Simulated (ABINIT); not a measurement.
# BaS (Fm-3m): changed settings of a GW run in ABINIT

What do changed inputs do to GW on BaS (Fm-3m)?

Method: PBE and many-body steps on it, plane waves, in ABINIT 10.8.3.

## (1) Set-up

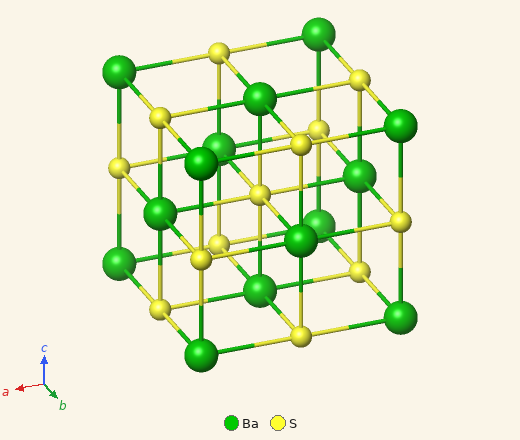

Start, viewed from a free direction; barium green, sulfur yellow. This picture shows the conventional cell, with its axes. Some periodic images of atoms are drawn too.

The cell and positions come from the Crystallography Open Database and are kept as given unless a step says otherwise. Spin-orbit coupling is left out unless a step names it.

## (2) Screening, 4×4×4 mesh, 253 bands, screening to 217.7 eV

This step: ABINIT 10.8.3; RPA screening on PBE, plane waves, norm-conserving pseudopotentials.

The RPA dielectric matrix is built and inverted for each q.

run.abi

```
acell 3*1.0 Angstrom
rprim 
  0.000000000000 3.193750000000 3.193750000000
  3.193750000000 0.000000000000 3.193750000000
  3.193750000000 3.193750000000 0.000000000000
ntypat 2
znucl 56 16
natom 2
typat 1 2
xred 
  0.000000000000 0.000000000000 0.000000000000
  0.500000000000 0.500000000000 0.500000000000
pp_dirpath "pseudos"
pseudos "Ba.upf, S.upf"
ecut 20
ngkpt 4 4 4
nshiftk 1
shiftk 0 0 0
kptopt 1
chksymbreak 0
istwfk *1
occopt 1
irdwfk 1
optdriver 3
nband 253
ecuteps 8
inclvkb 2
awtr 1
symchi 1
indata_prefix "in"
outdata_prefix "out"
tmpdata_prefix "tmp"
```

Started as:

```sh
$ OMP_NUM_THREADS=1 mpirun -n 4 abinit run.abi > log
```

The log of the run:

```text
.Version 10.8.3 of ABINIT. v10.8.2 released Aug 2026.

 Symmetries : space group Fm -3 m (#225); Bravais cF (face-center cubic)
[... echo of the input left out ...]
== DATASET  1 ==================================================================
-   mpi_nproc: 4, omp_nthreads: 1 (-1 if OMP is not activated)

--- !DatasetInfo
iteration_state: {dtset: 1, }
dimensions: {natom: 2, nkpt: 8, mband: 253, nsppol: 1, nspinor: 1, nspden: 1, mpw: 1893, }
cutoff_energies: {ecut:  20.0, pawecutdg:  -1.0, }
electrons: {nelect:   1.60000000E+01, charge:   0.00000000E+00, occopt:   1.00000000E+00, tsmear:   1.00000000E-02, }

 SCREENING: Calculation of the susceptibility and dielectric matrices

 Based on a program developped by R.W. Godby, V. Olevano, G. Onida, and L. Reining.
 Incorporated in ABINIT by V. Olevano, G.-M. Rignanese, and M. Torrent.
.Using double precision arithmetic ; gwpc =  8

[... cell and pseudopotentials left out ...]
--------------------------------------------------------------------------------

 ==== K-mesh for the wavefunctions ====
 Number of points in the irreducible wedge :     8
[... list of points left out ...]
 Together with 48 symmetry operations and time-reversal symmetry
 yields    64 points in the full Brillouin Zone.

 ==== Q-mesh for the screening function ====
 Number of points in the irreducible wedge :     8
[... list of points left out ...]
 Together with 48 symmetry operations and time-reversal symmetry
 yields    64 points in the full Brillouin Zone.

 setmesh: FFT mesh size selected  =    30x   30x   30
          total number of points  =        27000

 vcoul_init : cutoff-mode = AUXILIARY_FUNCTION
 q-points for optical limit:   1
     1)      0.000010    0.000020    0.000030

- screening: taking advantage of time-reversal symmetry
- Maximum band index for partially occupied states nbvw = 8
- Remaining bands to be divided among processors   nbcw = 245
- Number of bands treated by each node ~61

 Number of electrons calculated from density =   16.0000; Expected =   16.0000
 average of density, n =  0.036391
 r_s =    1.8720
 omega_plasma =   18.4014 [eV]

 calculating chi0 at frequencies [eV] :
  1    0.000000E+00    0.000000E+00
  2    0.000000E+00    1.840140E+01

--------------------------------------------------------------------------------
  q-point number  1        q = ( 0.000000, 0.000000, 0.000000) [r.l.u.]
--------------------------------------------------------------------------------
[... chi0 elements left out ...]
 For q-point:  0.000010 0.000020 0.000030
  dielectric constant =   4.7383
  dielectric constant without local fields =   5.5894

  Average fulfillment of the sum rule on Im[epsilon] for q-point    1 :     95.17  [%]
[... wings left out ...]
  q-point number  2        q = ( 0.250000, 0.000000, 0.000000) [r.l.u.]
--------------------------------------------------------------------------------
[... chi0 elements left out ...]
  Average fulfillment of the sum rule on Im[epsilon] for q-point    2 :     99.71  [%]

 [... 6 further q-points ...]
```

It took 1.9 min on 4 MPI ranks of Arm Neoverse V1, shared host; peak memory 1.4 GiB.

This step gave:

```yaml
eps_infinity_with_local_fields_on_this_mesh_along_the_program_s_q_direction: 4.738
the_same_without_local_fields: 5.589
plasma_frequency: 18.40 eV
plane_waves_in_the_screening_matrix: 531
```

Local fields lower ε∞ by 15 %.

## (3) Base

The self-energy is evaluated for the states that the input lists, and the levels follow from it, in one-shot runs by the linearised quasiparticle equation.

This step: G0W0 on PBE, plane waves, norm-conserving pseudopotentials.

Changes to run.abi since step 2:

```diff
@@ -23,8 +23,17 @@
 irdwfk 1
-optdriver 3
+optdriver 4
 nband 253
+gwcalctyp 0
+ecutsigx 20
+symsigma 1
+nkptgw 2
+kptgw 
+  0.0000000000 0.0000000000 0.0000000000
+  0.5000000000 0.5000000000 0.0000000000
+bdgw 
+  6 12
+  7 10
 ecuteps 8
-inclvkb 2
-awtr 1
-symchi 1
+irdscr 1
+ppmodel 1
 indata_prefix "in"
```

The log of the run:

```text
.Version 10.8.3 of ABINIT. v10.8.2 released Aug 2026.

 Symmetries : space group Fm -3 m (#225); Bravais cF (face-center cubic)
[... echo of the input left out ...]
== DATASET  1 ==================================================================
-   mpi_nproc: 4, omp_nthreads: 1 (-1 if OMP is not activated)

--- !DatasetInfo
iteration_state: {dtset: 1, }
dimensions: {natom: 2, nkpt: 8, mband: 253, nsppol: 1, nspinor: 1, nspden: 1, mpw: 1893, }
cutoff_energies: {ecut:  20.0, pawecutdg:  -1.0, }
electrons: {nelect:   1.60000000E+01, charge:   0.00000000E+00, occopt:   1.00000000E+00, tsmear:   1.00000000E-02, }

 SIGMA: Calculation of the GW corrections

 Based on a program developped by R.W. Godby, V. Olevano, G. Onida, and L. Reining.
 Incorporated in ABINIT by V. Olevano, G.-M. Rignanese, and M. Torrent.
.Using double precision arithmetic ; gwpc =  8

[... cell and pseudopotentials left out ...]
--------------------------------------------------------------------------------

 ==== K-mesh for the wavefunctions ====
 Number of points in the irreducible wedge :     8
[... list of points left out ...]
 Together with 48 symmetry operations and time-reversal symmetry
 yields    64 points in the full Brillouin Zone.

 ==== Q-mesh for screening function ====
 Number of points in the irreducible wedge :     8
[... list of points left out ...]
 Together with 48 symmetry operations and time-reversal symmetry
 yields    64 points in the full Brillouin Zone.

 vcoul_init : cutoff-mode = AUXILIARY_FUNCTION
 q-points for optical limit:   1
     1)      0.000010    0.000020    0.000030
 setmesh: FFT mesh size selected  =    36x   36x   36
          total number of points  =        46656

 Number of electrons calculated from density =   16.0000; Expected =   16.0000
 average of density, n =  0.036391
 r_s =    1.8720
 omega_plasma =   18.4014 [eV]

 === KS Band Gaps ===
  >>>> For spin  1
   Minimum direct gap =   2.2723 [eV], located at k-point      :   0.5000  0.5000  0.0000
   Fundamental gap    =   2.1462 [eV], Top of valence bands at :   0.0000  0.0000  0.0000
                                       Bottom of conduction at :   0.5000  0.5000  0.0000
 SIGMA fundamental parameters:
 PLASMON POLE MODEL  1
 number of plane-waves for SigmaX                 1893
 number of plane-waves for SigmaC and W            531
 number of plane-waves for wavefunctions          1893
 number of bands                                   253
 number of independent spin polarizations            1
 number of spinorial components                      1
 number of k-points in IBZ                           8
 number of q-points in IBZ                           8
 number of symmetry operations                      48
 number of k-points in BZ                           64
 number of q-points in BZ                           64
 number of frequencies for dSigma/dE                 9
 frequency step for dSigma/dE [eV]                0.25
 number of omega for Sigma on real axis              0
 max omega for Sigma on real axis  [eV]           0.00
 zcut for avoiding poles [eV]                     0.10

 EPSILON^-1 parameters (SCR file):
 dimension of the eps^-1 matrix on file            531
 dimension of the eps^-1 matrix used               531
 number of plane-waves for wavefunctions          1893
 number of bands                                   253
 number of q-points in IBZ                           8
 number of frequencies                               2
 number of real frequencies                          1
 number of imag frequencies                          1

 matrix elements of self-energy operator (all in [eV])

 Perturbative Calculation

--- !SelfEnergy_ee
iteration_state: {dtset: 1, }
kpoint     : [   0.000,    0.000,    0.000, ]
spin       : 1
KS_gap     :    3.626
QP_gap     :    4.942
Delta_QP_KS:    1.316
data: !SigmaeeData |
     Band     E0 <VxcDFT>   SigX SigC(E0)      Z dSigC/dE  Sig(E)    E-E0       E
        6   3.680 -12.602 -15.738   1.635   0.767  -0.303 -13.753  -1.152   2.529
        7   3.680 -12.602 -15.738   1.635   0.767  -0.303 -13.753  -1.152   2.529
        8   3.680 -12.602 -15.738   1.635   0.767  -0.303 -13.753  -1.152   2.529
        9   7.306  -7.958  -3.979  -3.778   0.821  -0.219  -7.794   0.165   7.471
       10   7.586  -8.923  -4.509  -3.845   0.820  -0.220  -8.457   0.466   8.052
       11   7.586  -8.923  -4.509  -3.845   0.820  -0.220  -8.457   0.466   8.052
       12   7.586  -8.923  -4.509  -3.845   0.820  -0.220  -8.457   0.466   8.052

--- !SelfEnergy_ee
iteration_state: {dtset: 1, }
kpoint     : [   0.500,    0.500,    0.000, ]
spin       : 1
KS_gap     :    2.272
QP_gap     :    3.699
Delta_QP_KS:    1.427
data: !SigmaeeData |
     Band     E0 <VxcDFT>   SigX SigC(E0)      Z dSigC/dE  Sig(E)    E-E0       E
        7   3.554 -12.533 -15.726   1.676   0.767  -0.304 -13.696  -1.163   2.392
        8   3.554 -12.533 -15.726   1.676   0.767  -0.304 -13.696  -1.163   2.392
        9   5.827  -7.957  -4.168  -3.469   0.824  -0.214  -7.693   0.264   6.091
       10   9.648 -10.954  -6.025  -4.045   0.817  -0.225 -10.232   0.722  10.370

== END DATASET(S) ==============================================================
================================================================================

 -outvars: echo values of variables after computation  --------
           etotal      0.0000000000E+00
            nband         253
             nkpt           8
          spgroup         225
 [... the other variables as echoed above ...]

 Calculation completed.
```

Wall time 92 s (4 MPI ranks); peak memory 1.8 GiB.

This step gave:

```
G0W0 gap on the points computed              : 3.562 eV
starting gap on the mesh                     : 2.146 eV
k of the valence top                         : 0, 0, 0
k of the conduction bottom                   : 0.5, 0.5, 0
Z at the valence top                         : 0.767
Z at the conduction bottom                   : 0.824
least direct G0W0 gap on the computed points : 3.699 eV
```

The gap on the mesh goes from 2.15 eV to 3.56 eV, a correction of +1.42 eV.

## (4) Fewer bands in the self-energy

Changes to run.abi since step 3:

```diff
@@ -24,3 +24,3 @@
 optdriver 4
-nband 253
+nband 14
 gwcalctyp 0
```

The log of the run:

```text
.Version 10.8.3 of ABINIT. v10.8.2 released Aug 2026.

 Symmetries : space group Fm -3 m (#225); Bravais cF (face-center cubic)
[... echo of the input left out ...]
== DATASET  1 ==================================================================
-   mpi_nproc: 4, omp_nthreads: 1 (-1 if OMP is not activated)

--- !DatasetInfo
iteration_state: {dtset: 1, }
dimensions: {natom: 2, nkpt: 8, mband: 14, nsppol: 1, nspinor: 1, nspden: 1, mpw: 1893, }
cutoff_energies: {ecut:  20.0, pawecutdg:  -1.0, }
electrons: {nelect:   1.60000000E+01, charge:   0.00000000E+00, occopt:   1.00000000E+00, tsmear:   1.00000000E-02, }

 SIGMA: Calculation of the GW corrections

 Based on a program developped by R.W. Godby, V. Olevano, G. Onida, and L. Reining.
 Incorporated in ABINIT by V. Olevano, G.-M. Rignanese, and M. Torrent.
.Using double precision arithmetic ; gwpc =  8

[... cell and pseudopotentials left out ...]
--------------------------------------------------------------------------------

 ==== K-mesh for the wavefunctions ====
 Number of points in the irreducible wedge :     8
[... list of points left out ...]
 Together with 48 symmetry operations and time-reversal symmetry
 yields    64 points in the full Brillouin Zone.

 ==== Q-mesh for screening function ====
 Number of points in the irreducible wedge :     8
[... list of points left out ...]
 Together with 48 symmetry operations and time-reversal symmetry
 yields    64 points in the full Brillouin Zone.

 vcoul_init : cutoff-mode = AUXILIARY_FUNCTION
 q-points for optical limit:   1
     1)      0.000010    0.000020    0.000030
 setmesh: FFT mesh size selected  =    36x   36x   36
          total number of points  =        46656

 Number of electrons calculated from density =   16.0000; Expected =   16.0000
[...]
number of omega for Sigma on real axis              0
 max omega for Sigma on real axis  [eV]           0.00
 zcut for avoiding poles [eV]                     0.10

 EPSILON^-1 parameters (SCR file):
 dimension of the eps^-1 matrix on file            531
 dimension of the eps^-1 matrix used               531
 number of plane-waves for wavefunctions          1893
 number of bands                                   253
 number of q-points in IBZ                           8
 number of frequencies                               2
 number of real frequencies                          1
 number of imag frequencies                          1

 matrix elements of self-energy operator (all in [eV])

 Perturbative Calculation

--- !SelfEnergy_ee
iteration_state: {dtset: 1, }
kpoint     : [   0.000,    0.000,    0.000, ]
spin       : 1
KS_gap     :    3.626
QP_gap     :    4.610
Delta_QP_KS:    0.984
data: !SigmaeeData |
     Band     E0 <VxcDFT>   SigX SigC(E0)      Z dSigC/dE  Sig(E)    E-E0       E
        6   3.680 -12.602 -15.738   3.871   0.795  -0.258 -12.017   0.584   4.265
        7   3.680 -12.602 -15.738   3.871   0.795  -0.258 -12.017   0.584   4.265
        8   3.680 -12.602 -15.738   3.871   0.795  -0.258 -12.017   0.584   4.265
[...]
--- !SelfEnergy_ee
iteration_state: {dtset: 1, }
kpoint     : [   0.500,    0.500,    0.000, ]
spin       : 1
KS_gap     :    2.272
QP_gap     :    3.195
Delta_QP_KS:    0.922
data: !SigmaeeData |
     Band     E0 <VxcDFT>   SigX SigC(E0)      Z dSigC/dE  Sig(E)    E-E0       E
[...]
9   5.827  -7.957  -4.168  -2.078   0.849  -0.178  -6.506   1.452   7.278
       10   9.648 -10.954  -6.025  -1.744   0.857  -0.167  -8.224   2.730  12.378

== END DATASET(S) ==============================================================
================================================================================

 -outvars: echo values of variables after computation  --------
           etotal      0.0000000000E+00
            nband          14
             nkpt           8
          spgroup         225
 [... the other variables as echoed above ...]

 Calculation completed.
```

Elapsed: 8.4 s, on 4 MPI ranks; peak memory 0.98 GiB; 33 s of CPU time.

This step gave:

| Property | Result |
| --- | --- |
| G0W0 gap on the points computed | 3.013 eV |
| starting gap on the mesh | 2.146 eV |
| k of the valence top | 0, 0, 0 |
| k of the conduction bottom | 0.5, 0.5, 0 |
| Z at the valence top | 0.795 |
| Z at the conduction bottom | 0.849 |
| least direct G0W0 gap on the computed points | 3.194 eV |

## (5) Broadening of the poles

Changes to run.abi since step 4:

```diff
@@ -24,3 +24,3 @@
 optdriver 4
-nband 14
+nband 253
 gwcalctyp 0
@@ -38,2 +38,3 @@
 ppmodel 1
+zcut 0.5 eV
 indata_prefix "in"
```

The log of the run:

```text
.Version 10.8.3 of ABINIT. v10.8.2 released Aug 2026.

 Symmetries : space group Fm -3 m (#225); Bravais cF (face-center cubic)
[... echo of the input left out ...]
== DATASET  1 ==================================================================
-   mpi_nproc: 4, omp_nthreads: 1 (-1 if OMP is not activated)

--- !DatasetInfo
iteration_state: {dtset: 1, }
dimensions: {natom: 2, nkpt: 8, mband: 253, nsppol: 1, nspinor: 1, nspden: 1, mpw: 1893, }
cutoff_energies: {ecut:  20.0, pawecutdg:  -1.0, }
[...]
Band     E0 <VxcDFT>   SigX SigC(E0)      Z dSigC/dE  Sig(E)    E-E0       E
[...]
9   5.827  -7.957  -4.168  -3.469   0.824  -0.214  -7.693   0.264   6.091
       10   9.648 -10.954  -6.025  -4.046   0.816  -0.225 -10.233   0.721  10.369

== END DATASET(S) ==============================================================
================================================================================

 -outvars: echo values of variables after computation  --------
           etotal      0.0000000000E+00
            nband         253
             nkpt           8
          spgroup         225
 [... the other variables as echoed above ...]

 Calculation completed.
```

It took 92 s on 4 MPI ranks; peak memory 1.8 GiB; 6.1 min of CPU time.

This step gave:

```yaml
g0w0_gap_on_the_points_computed: 3.562 eV
starting_gap_on_the_mesh: 2.146 eV
k_of_the_valence_top: 0, 0, 0
k_of_the_conduction_bottom: 0.5, 0.5, 0
least_direct_g0w0_gap_on_the_computed_points: 3.701 eV
```

Against G0W0 in ABINIT (4×4×4 mesh, 253 bands, screening to 217.7 eV, Godby-Needs plasmon pole), the gap moves by +0.000 eV.

## (6) No symmetry in the self-energy

Changes to run.abi since step 5:

```diff
@@ -27,3 +27,3 @@
 ecutsigx 20
-symsigma 1
+symsigma 0
 nkptgw 2
@@ -38,3 +38,2 @@
 ppmodel 1
-zcut 0.5 eV
 indata_prefix "in"
```

The log of the run:

```text
.Version 10.8.3 of ABINIT. v10.8.2 released Aug 2026.

 Symmetries : space group Fm -3 m (#225); Bravais cF (face-center cubic)
[... echo of the input left out ...]
== DATASET  1 ==================================================================
-   mpi_nproc: 4, omp_nthreads: 1 (-1 if OMP is not activated)

--- !DatasetInfo
iteration_state: {dtset: 1, }
dimensions: {natom: 2, nkpt: 8, mband: 253, nsppol: 1, nspinor: 1, nspden: 1, mpw: 1893, }
cutoff_energies: {ecut:  20.0, pawecutdg:  -1.0, }
[...]
Band     E0 <VxcDFT>   SigX SigC(E0)      Z dSigC/dE  Sig(E)    E-E0       E
[...]
9   5.827  -7.957  -4.168  -3.469   0.824  -0.214  -7.693   0.264   6.091
       10   9.648 -10.954  -6.025  -4.045   0.817  -0.225 -10.232   0.722  10.370

== END DATASET(S) ==============================================================
================================================================================

 -outvars: echo values of variables after computation  --------
           etotal      0.0000000000E+00
            nband         253
             nkpt           8
          spgroup         225
 [... the other variables as echoed above ...]

 Calculation completed.
```

It took 9.8 min on 4 MPI ranks; peak memory 1.8 GiB; 39 min of CPU time.

This step gave:

```yaml
g0w0_gap_on_the_points_computed: 3.562 eV
starting_gap_on_the_mesh: 2.146 eV
k_of_the_valence_top: 0, 0, 0
k_of_the_conduction_bottom: 0.5, 0.5, 0
least_direct_g0w0_gap_on_the_computed_points: 3.699 eV
```

Against G0W0 in ABINIT (4×4×4 mesh, 253 bands, screening to 217.7 eV, Godby-Needs plasmon pole), the gap moves by +0.000 eV.

(Continued in part 2 of 2.)

[Paths, hosts, dates, memory and timing lines, banners, echoed tables and standing remarks are left out of the program output.]

[Logs are printed without paths, hosts, clocks, repeated set-up lines and the standing remarks that a program may print on its own settings, such as how far it seeks lower states.]

[Runs of the session that timed out or met a known fault of the program may be left out.]

[Hosts, paths, dates, database ids (printed as entryN), source tags and the programs' standing remarks are cut or masked in the printed files.]

[G0W0 gaps are taken among the corrected bands and points alone; a level outside them can change the order at an edge.]

[Where the unnamed code stands beside ABINIT at settings called matched, ABINIT's density can come from a denser mesh and the files from another edition; pairs whose starting gaps differed by over 0.03 eV were left out, so agreement reads better than it is.]
